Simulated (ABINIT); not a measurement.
# WS2 (Tungstenite): a self-consistent loop beyond G0W0, cycle by cycle, part 3 of 3

How far does self-consistency move the gap of WS2 (Tungstenite)?

ABINIT 10.8.3; PBE and many-body steps on it, plane waves. Known limits of the many-body steps: not at the basis limit; no spin-orbit coupling; coarse k mesh.

So far. Step 11 (QSGW, cycle 3): Against the cycle before, the gap moves by −0.068 eV.

**14. QSGW, cycle 4**

This step: QSGW on PBE, plane waves, norm-conserving pseudopotentials.

Input file run.abi:

```
acell 3*1.0 Angstrom
rprim 
  3.153199999992 0.000000000002 0.000000000000
  -1.576599999998 2.730751303206 0.000000000000
  0.000000000000 0.000000000000 12.323000000000
ntypat 2
znucl 74 16
natom 6
typat 1 1 2 2 2 2
xred 
  0.333333333333 0.666666666667 0.250000000000
  0.666666666667 0.333333333333 0.750000000000
  0.333333333333 0.666666666667 0.622500000000
  0.666666666667 0.333333333333 0.122500000000
  0.333333333333 0.666666666667 0.877500000000
  0.666666666667 0.333333333333 0.377500000000
pp_dirpath "pseudos"
pseudos "W.upf, S.upf"
ecut 31
ngkpt 3 3 1
nshiftk 1
shiftk 0 0 0
kptopt 1
chksymbreak 0
istwfk *1
occopt 1
irdwfk 1
optdriver 4
nband 149
gwcalctyp 28
ecutsigx 31
symsigma 0
nkptgw 3
kptgw 
  0.0000000000 0.0000000000 0.0000000000
  0.3333333333 0.0000000000 0.0000000000
  0.3333333333 0.3333333333 0.0000000000
bdgw 
  13 32
  13 32
  13 32
ecuteps 4
irdscr 1
ppmodel 1
irdqps 1
rhoqpmix 0.3
indata_prefix "in"
outdata_prefix "out"
tmpdata_prefix "tmp"
```

Run with:

```
> OMP_NUM_THREADS=1 mpirun -n 8 abinit run.abi > log
```

Log:

```text
.Version 10.8.3 of ABINIT. v10.8.2 released Aug 2026.

 Symmetries : space group P6_3/m m c (#194); Bravais hP (primitive hexag.)
[... echo of the input left out ...]
== DATASET  1 ==================================================================
-   mpi_nproc: 8, omp_nthreads: 1 (-1 if OMP is not activated)

--- !DatasetInfo
iteration_state: {dtset: 1, }
dimensions: {natom: 6, nkpt: 3, mband: 149, nsppol: 1, nspinor: 1, nspden: 1, mpw: 5917, }
cutoff_energies: {ecut:  31.0, pawecutdg:  -1.0, }
[...]
Convergence of QP corrections
 >>>>> For spin  1 <<<<<
.  kptgw no:  1; Maximum DeltaE = (   0.000   0.000) for band index:  1
.  kptgw no:  2; Maximum DeltaE = (   0.017   0.000) for band index:  2
.  kptgw no:  3; Maximum DeltaE = (   0.009  -0.000) for band index:  2

== END DATASET(S) ==============================================================
================================================================================

 -outvars: echo values of variables after computation  --------
           etotal      0.0000000000E+00
            nband         149
             nkpt           3
          spgroup         194
 [... the other variables as echoed above ...]

 Calculation completed.
```

The job ended after 18 s (8 MPI ranks of Arm Neoverse V2, shared host; peak memory 1.8 GiB).

Numbers from this step:

| Property | Result |
| --- | --- |
| quasiparticle gap on the points computed | 1.856 eV |
| gap of the density functional on the mesh | 1.305 eV |
| k of the valence top | 0, 0, 0 |
| k of the conduction bottom | 0.3333, 0.3333, 0 |
| least direct quasiparticle gap on the computed points | 2.613 eV |

Against the cycle before, the gap moves by +0.015 eV.

**15. Screening, 3×3×1 mesh, 149 bands, screening to 108.8 eV**

This step: RPA screening on PBE, plane waves, norm-conserving pseudopotentials.

run.abi: that of step 14 with these lines changed.

```diff
@@ -27,21 +27,13 @@
 irdwfk 1
-optdriver 4
+optdriver 3
 nband 149
+ecuteps 4
+inclvkb 2
+awtr 1
+symchi 1
 gwcalctyp 28
-ecutsigx 31
-symsigma 0
-nkptgw 3
-kptgw 
-  0.0000000000 0.0000000000 0.0000000000
-  0.3333333333 0.0000000000 0.0000000000
-  0.3333333333 0.3333333333 0.0000000000
-bdgw 
-  13 32
-  13 32
-  13 32
-ecuteps 4
-irdscr 1
-ppmodel 1
-irdqps 1
-rhoqpmix 0.3
+mbpt_sciss 0.751 eV
+nqptdm 1
+qptdm 
+  0 0 0
 indata_prefix "in"
```

Log:

```text
.Version 10.8.3 of ABINIT. v10.8.2 released Aug 2026.

 Symmetries : space group P6_3/m m c (#194); Bravais hP (primitive hexag.)
[... echo of the input left out ...]
== DATASET  1 ==================================================================
-   mpi_nproc: 8, omp_nthreads: 1 (-1 if OMP is not activated)

--- !DatasetInfo
iteration_state: {dtset: 1, }
dimensions: {natom: 6, nkpt: 3, mband: 149, nsppol: 1, nspinor: 1, nspden: 1, mpw: 5917, }
cutoff_energies: {ecut:  31.0, pawecutdg:  -1.0, }
[...]
[... chi0 elements left out ...]
 For q-point:  0.000010 0.000020 0.000030
  dielectric constant =  14.4147
  dielectric constant without local fields =  15.7430

  Average fulfillment of the sum rule on Im[epsilon] for q-point    1 :     84.97  [%]
[... wings left out ...]
== END DATASET(S) ==============================================================
================================================================================

 -outvars: echo values of variables after computation  --------
           etotal      0.0000000000E+00
            nband         149
             nkpt           3
          spgroup         194
 [... the other variables as echoed above ...]

 Calculation completed.
```

The job ended after 11 s (8 MPI ranks; peak memory 1.6 GiB; 89 s of CPU time).

This step gave:

```
ε∞ with local fields, on this mesh, along the program's q direction : 14.41
the same without local fields                                       : 15.74
plasma frequency                                                    : 25.99 eV
plane waves in the screening matrix                                 : 279
```

This screening uses the functional's bands under a rigid shift, the mean opening of the cycle before.

**16. Screening, 3×3×1 mesh, 149 bands, screening to 108.8 eV**

This step: RPA screening on PBE from quasiparticle energies and orbitals, plane waves, norm-conserving pseudopotentials.

run.abi: that of step 15 with these lines changed.

```diff
@@ -33,7 +33,8 @@
 symchi 1
+irdqps 1
 gwcalctyp 28
-mbpt_sciss 0.751 eV
-nqptdm 1
+nqptdm 2
 qptdm 
-  0 0 0
+  0.3333333333 0.0000000000 0.0000000000
+  0.3333333333 0.3333333333 0.0000000000
 indata_prefix "in"
```

Input file mrgscr.stdin:

```
2
merged
q0_SCR
out_SCR
1
```

Run with:

```
> OMP_NUM_THREADS=1 mpirun -n 8 abinit run.abi > log; mrgscr < mrgscr.stdin
```

Log:

```text
.Version 10.8.3 of ABINIT. v10.8.2 released Aug 2026.

 Symmetries : space group P6_3/m m c (#194); Bravais hP (primitive hexag.)
[... echo of the input left out ...]
== DATASET  1 ==================================================================
-   mpi_nproc: 8, omp_nthreads: 1 (-1 if OMP is not activated)

--- !DatasetInfo
iteration_state: {dtset: 1, }
dimensions: {natom: 6, nkpt: 3, mband: 149, nsppol: 1, nspinor: 1, nspden: 1, mpw: 5917, }
cutoff_energies: {ecut:  31.0, pawecutdg:  -1.0, }
[...]
q-point number  2        q = ( 0.333333, 0.333333, 0.000000) [r.l.u.]
--------------------------------------------------------------------------------
[... chi0 elements left out ...]
  Average fulfillment of the sum rule on Im[epsilon] for q-point    3 :     75.69  [%]

== END DATASET(S) ==============================================================
================================================================================

 -outvars: echo values of variables after computation  --------
           etotal      0.0000000000E+00
            nband         149
             nkpt           3
          spgroup         194
 [... the other variables as echoed above ...]

 Calculation completed.
```

Wall time 5.3 s (8 MPI ranks); peak memory 0.84 GiB; 42 s of CPU time.

Numbers from this step:

```yaml
plasma_frequency: 25.99 eV
plane_waves_in_the_screening_matrix: 279
```

This screening reads the quasiparticle levels of the cycle before.

**17. QSGW, cycle 5**

This step: QSGW on PBE, plane waves, norm-conserving pseudopotentials.

run.abi: that of step 16 with these lines changed.

```diff
@@ -27,14 +27,21 @@
 irdwfk 1
-optdriver 3
+optdriver 4
 nband 149
-ecuteps 4
-inclvkb 2
-awtr 1
-symchi 1
-irdqps 1
 gwcalctyp 28
-nqptdm 2
-qptdm 
+ecutsigx 31
+symsigma 0
+nkptgw 3
+kptgw 
+  0.0000000000 0.0000000000 0.0000000000
   0.3333333333 0.0000000000 0.0000000000
   0.3333333333 0.3333333333 0.0000000000
+bdgw 
+  13 32
+  13 32
+  13 32
+ecuteps 4
+irdscr 1
+ppmodel 1
+irdqps 1
+rhoqpmix 0.3
 indata_prefix "in"
```

Run with:

```
> OMP_NUM_THREADS=1 mpirun -n 8 abinit run.abi > log
```

Log:

```text
.Version 10.8.3 of ABINIT. v10.8.2 released Aug 2026.

 Symmetries : space group P6_3/m m c (#194); Bravais hP (primitive hexag.)
[... echo of the input left out ...]
== DATASET  1 ==================================================================
-   mpi_nproc: 8, omp_nthreads: 1 (-1 if OMP is not activated)

--- !DatasetInfo
iteration_state: {dtset: 1, }
dimensions: {natom: 6, nkpt: 3, mband: 149, nsppol: 1, nspinor: 1, nspden: 1, mpw: 5917, }
cutoff_energies: {ecut:  31.0, pawecutdg:  -1.0, }
[...]
Convergence of QP corrections
 >>>>> For spin  1 <<<<<
.  kptgw no:  1; Maximum DeltaE = (  54.410  54.410) for band index:  2
.  kptgw no:  2; Maximum DeltaE = (   0.002   0.001) for band index: 16
.  kptgw no:  3; Maximum DeltaE = (  -0.004  -0.000) for band index:  2

== END DATASET(S) ==============================================================
================================================================================

 -outvars: echo values of variables after computation  --------
           etotal      0.0000000000E+00
            nband         149
             nkpt           3
          spgroup         194
 [... the other variables as echoed above ...]

 Calculation completed.
```

It took 18 s on 8 MPI ranks; peak memory 1.8 GiB; 2.4 min of CPU time.

This step gave:

```
quasiparticle gap on the points computed              : 1.872 eV
gap of the density functional on the mesh             : 1.305 eV
k of the valence top                                  : 0, 0, 0
k of the conduction bottom                            : 0.3333, 0.3333, 0
least direct quasiparticle gap on the computed points : 2.614 eV
```

Against the cycle before, the gap moves by +0.016 eV.

**18. Screening, 3×3×1 mesh, 149 bands, screening to 108.8 eV**

This step: RPA screening on PBE, plane waves, norm-conserving pseudopotentials.

run.abi: that of step 17 with these lines changed.

```diff
@@ -27,21 +27,13 @@
 irdwfk 1
-optdriver 4
+optdriver 3
 nband 149
+ecuteps 4
+inclvkb 2
+awtr 1
+symchi 1
 gwcalctyp 28
-ecutsigx 31
-symsigma 0
-nkptgw 3
-kptgw 
-  0.0000000000 0.0000000000 0.0000000000
-  0.3333333333 0.0000000000 0.0000000000
-  0.3333333333 0.3333333333 0.0000000000
-bdgw 
-  13 32
-  13 32
-  13 32
-ecuteps 4
-irdscr 1
-ppmodel 1
-irdqps 1
-rhoqpmix 0.3
+mbpt_sciss 0.750 eV
+nqptdm 1
+qptdm 
+  0 0 0
 indata_prefix "in"
```

Log:

```text
.Version 10.8.3 of ABINIT. v10.8.2 released Aug 2026.

 Symmetries : space group P6_3/m m c (#194); Bravais hP (primitive hexag.)
[... echo of the input left out ...]
== DATASET  1 ==================================================================
-   mpi_nproc: 8, omp_nthreads: 1 (-1 if OMP is not activated)

--- !DatasetInfo
iteration_state: {dtset: 1, }
dimensions: {natom: 6, nkpt: 3, mband: 149, nsppol: 1, nspinor: 1, nspden: 1, mpw: 5917, }
cutoff_energies: {ecut:  31.0, pawecutdg:  -1.0, }
[...]
[... chi0 elements left out ...]
 For q-point:  0.000010 0.000020 0.000030
  dielectric constant =  14.4180
  dielectric constant without local fields =  15.7468

  Average fulfillment of the sum rule on Im[epsilon] for q-point    1 :     84.97  [%]
[... wings left out ...]
== END DATASET(S) ==============================================================
================================================================================

 -outvars: echo values of variables after computation  --------
           etotal      0.0000000000E+00
            nband         149
             nkpt           3
          spgroup         194
 [... the other variables as echoed above ...]

 Calculation completed.
```

The job ended after 11 s (8 MPI ranks; peak memory 1.6 GiB).

Numbers from this step:

```yaml
eps_infinity_with_local_fields_on_this_mesh_along_the_program_s_q_direction: 14.42
the_same_without_local_fields: 15.75
plasma_frequency: 25.99 eV
plane_waves_in_the_screening_matrix: 279
```

This screening uses the functional's bands under a rigid shift, the mean opening of the cycle before.

**19. Screening, 3×3×1 mesh, 149 bands, screening to 108.8 eV**

This step: RPA screening on PBE from quasiparticle energies and orbitals, plane waves, norm-conserving pseudopotentials.

run.abi: that of step 18 with these lines changed.

```diff
@@ -33,7 +33,8 @@
 symchi 1
+irdqps 1
 gwcalctyp 28
-mbpt_sciss 0.750 eV
-nqptdm 1
+nqptdm 2
 qptdm 
-  0 0 0
+  0.3333333333 0.0000000000 0.0000000000
+  0.3333333333 0.3333333333 0.0000000000
 indata_prefix "in"
```

mrgscr.stdin is that of step 16.

Run with:

```
> OMP_NUM_THREADS=1 mpirun -n 8 abinit run.abi > log; mrgscr < mrgscr.stdin
```

Log:

```text
.Version 10.8.3 of ABINIT. v10.8.2 released Aug 2026.

 Symmetries : space group P6_3/m m c (#194); Bravais hP (primitive hexag.)
[... echo of the input left out ...]
== DATASET  1 ==================================================================
-   mpi_nproc: 8, omp_nthreads: 1 (-1 if OMP is not activated)

--- !DatasetInfo
iteration_state: {dtset: 1, }
dimensions: {natom: 6, nkpt: 3, mband: 149, nsppol: 1, nspinor: 1, nspden: 1, mpw: 5917, }
cutoff_energies: {ecut:  31.0, pawecutdg:  -1.0, }
[...]
q-point number  2        q = ( 0.333333, 0.333333, 0.000000) [r.l.u.]
--------------------------------------------------------------------------------
[... chi0 elements left out ...]
  Average fulfillment of the sum rule on Im[epsilon] for q-point    3 :     75.68  [%]

== END DATASET(S) ==============================================================
================================================================================

 -outvars: echo values of variables after computation  --------
           etotal      0.0000000000E+00
            nband         149
             nkpt           3
          spgroup         194
 [... the other variables as echoed above ...]

 Calculation completed.
```

Run time: 5.4 s. Hardware: 8 MPI ranks; peak memory 0.84 GiB.

This step gave:

```yaml
plasma_frequency: 25.99 eV
plane_waves_in_the_screening_matrix: 279
```

This screening reads the quasiparticle levels of the cycle before.

**20. QSGW, cycle 6**

This step: QSGW on PBE, plane waves, norm-conserving pseudopotentials.

run.abi: that of step 19 with these lines changed.

```diff
@@ -27,14 +27,21 @@
 irdwfk 1
-optdriver 3
+optdriver 4
 nband 149
-ecuteps 4
-inclvkb 2
-awtr 1
-symchi 1
-irdqps 1
 gwcalctyp 28
-nqptdm 2
-qptdm 
+ecutsigx 31
+symsigma 0
+nkptgw 3
+kptgw 
+  0.0000000000 0.0000000000 0.0000000000
   0.3333333333 0.0000000000 0.0000000000
   0.3333333333 0.3333333333 0.0000000000
+bdgw 
+  13 32
+  13 32
+  13 32
+ecuteps 4
+irdscr 1
+ppmodel 1
+irdqps 1
+rhoqpmix 0.3
 indata_prefix "in"
```

Run with:

```
> OMP_NUM_THREADS=1 mpirun -n 8 abinit run.abi > log
```

Log:

```text
.Version 10.8.3 of ABINIT. v10.8.2 released Aug 2026.

 Symmetries : space group P6_3/m m c (#194); Bravais hP (primitive hexag.)
[... echo of the input left out ...]
== DATASET  1 ==================================================================
-   mpi_nproc: 8, omp_nthreads: 1 (-1 if OMP is not activated)

--- !DatasetInfo
iteration_state: {dtset: 1, }
dimensions: {natom: 6, nkpt: 3, mband: 149, nsppol: 1, nspinor: 1, nspden: 1, mpw: 5917, }
cutoff_energies: {ecut:  31.0, pawecutdg:  -1.0, }
[...]
Convergence of QP corrections
 >>>>> For spin  1 <<<<<
.  kptgw no:  1; Maximum DeltaE = (  54.410  54.410) for band index:  2
.  kptgw no:  2; Maximum DeltaE = (  -0.001   0.000) for band index:  2
.  kptgw no:  3; Maximum DeltaE = (  -0.001  -0.000) for band index:  2

== END DATASET(S) ==============================================================
================================================================================

 -outvars: echo values of variables after computation  --------
           etotal      0.0000000000E+00
            nband         149
             nkpt           3
          spgroup         194
 [... the other variables as echoed above ...]

 Calculation completed.
```

It took 18 s on 8 MPI ranks; peak memory 1.8 GiB; 2.4 min of CPU time.

This step gave:

* quasiparticle gap on the points computed: 1.874 eV
* gap of the density functional on the mesh: 1.305 eV
* k of the valence top: 0, 0, 0
* k of the conduction bottom: 0.3333, 0.3333, 0
* least direct quasiparticle gap on the computed points: 2.613 eV

Against the cycle before, the gap moves by +0.002 eV.

**21. Side by side**

Times are wall times on 8 MPI ranks of Arm Neoverse V2, shared host, good to a factor of about two. A run's time includes the screening step that it read.

| run | mesh | bands | screening cutoff (eV) | DFT gap (eV) | gap on the mesh (eV) | direct (eV) | ε∞ used | time |
| --- | --- | --- | --- | --- | --- | --- | --- | --- |
| G0W0 | 3×3×1 | 149 | 108.8 | 1.305 | 1.991 | 2.548 | 17.56 | 19 s |
| QSGW, cycle 1 | 3×3×1 | 149 | 108.8 | 1.305 | 2.164 | 2.738 | 17.56 | 32 s |
| QSGW, cycle 2 | 3×3×1 | 149 | 108.8 | 1.305 | 1.909 | 2.642 | 14.42 | 35 s |
| QSGW, cycle 3 | 3×3×1 | 149 | 108.8 | 1.305 | 1.841 | 2.614 | 14.45 | 35 s |
| QSGW, cycle 4 | 3×3×1 | 149 | 108.8 | 1.305 | 1.856 | 2.613 | 14.41 | 35 s |
| QSGW, cycle 5 | 3×3×1 | 149 | 108.8 | 1.305 | 1.872 | 2.614 | 14.41 | 35 s |
| QSGW, cycle 6 | 3×3×1 | 149 | 108.8 | 1.305 | 1.874 | 2.613 | 14.42 | 35 s |

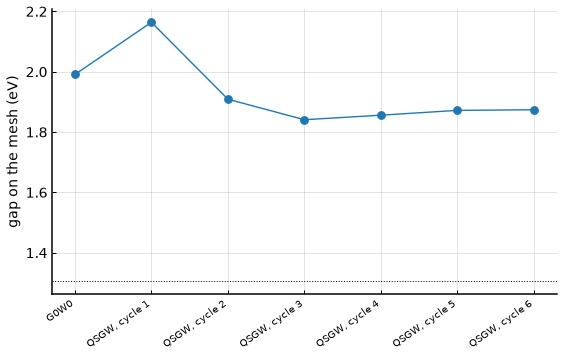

The gap through the cycles; the dotted line is the starting gap.

**22. What came out**

* G0W0: 1.991 eV
* QSGW, cycle 1: 2.164 eV
* QSGW, cycle 2: 1.909 eV
* QSGW, cycle 3: 1.841 eV
* QSGW, cycle 4: 1.856 eV
* QSGW, cycle 5: 1.872 eV
* QSGW, cycle 6: 1.874 eV
* known limits: not at the basis limit; no spin-orbit coupling; coarse k mesh

What this shows: Only the bands that the input lists are updated; the others, empty or deep, keep the functional's energies or take a rigid shift. QSGW ends at 1.87 eV, −0.12 eV from G0W0, after 6 cycles that took 3.2 min beside the first screening; the last moved the gap by 0.002 eV. The first cycle of QSGW takes the full correction, without the factor Z, so it overshoots the one-shot value. Bands and cutoff are finite, so the gap is not at the basis limit. The miss can reach some tenths of an eV and take either sign; the mesh is an error of its own. In the G0W0 runs levels were corrected at 2 k points alone, so a gap called «on the mesh» is the least over those, and an edge elsewhere would be missed. A denser mesh or path gives a starting gap of 0.98 eV: the GW mesh misses a band edge, so its gaps are not the fundamental one. The 3×3×1 mesh is coarse for this cell, which bears on the long-range parts of exchange and screening. In the updated screening the q = 0 part is built from Kohn-Sham bands under a rigid shift, the other q from the quasiparticle levels. The many-body steps are scalar-relativistic: spin-orbit coupling is not in them.

[Paths, hosts, dates, memory and timing lines, banners, echoed tables and standing remarks are left out of the program output.]

[Logs are printed without paths, hosts, clocks, repeated set-up lines and the standing remarks that a program may print on its own settings, such as how far it seeks lower states.]

[Runs of the session that timed out or met a known fault of the program may be left out.]

[Hosts, paths, dates, database ids (printed as entryN), source tags and the programs' standing remarks are cut or masked in the printed files.]

[G0W0 gaps are taken among the corrected bands and points alone; a level outside them can change the order at an edge.]

[Where the unnamed code stands beside ABINIT at settings called matched, ABINIT's density can come from a denser mesh and the files from another edition; pairs whose starting gaps differed by over 0.03 eV were left out, so agreement reads better than it is.]
